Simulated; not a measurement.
# How the atoms of Bi₂Pd vibrate

Urvantsevite (Bi₂Pd) in the tetragonal space group I4/mmm. The arrows show how the atoms move in three of the vibrations at the zone centre; half a period later all arrows turn round. Modes computed with PBEsol by linear response, at the computed lattice constants.

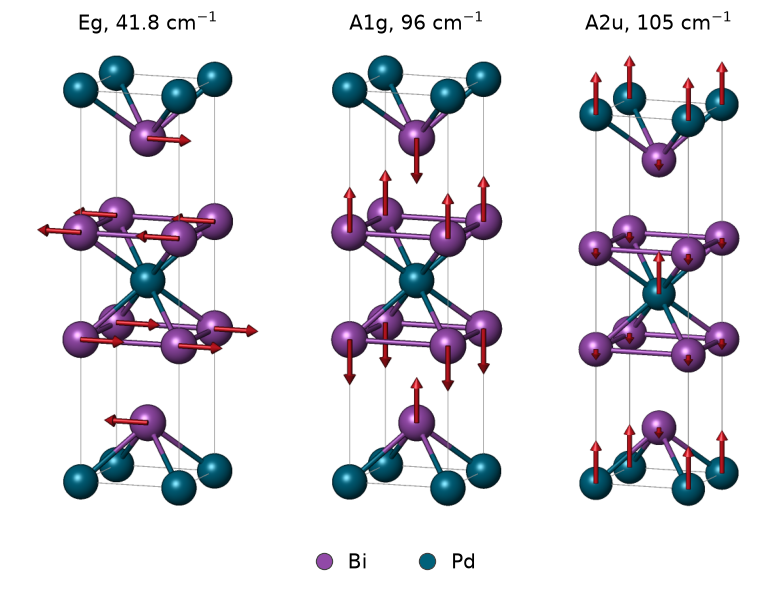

The Eg mode at 41.8 cm⁻¹ is twofold, so the motion can also point elsewhere; in it the Pd atom stays at rest and the Bi atoms move. The A1g mode at 96 cm⁻¹: only Bi atoms move. The A2u mode at 105 cm⁻¹: Pd has 80 % of the kinetic energy.

Away from the zone centre this structure has imaginary frequencies with PBEsol, so it isn't stable at this level.

Measured cost: 13 min on 4 threads of Arm Neoverse V1, shared host (DFPT phonons, PBEsol, Bi2Pd, 3 atoms, k-mesh 22×22×22, cutoff 420 eV).
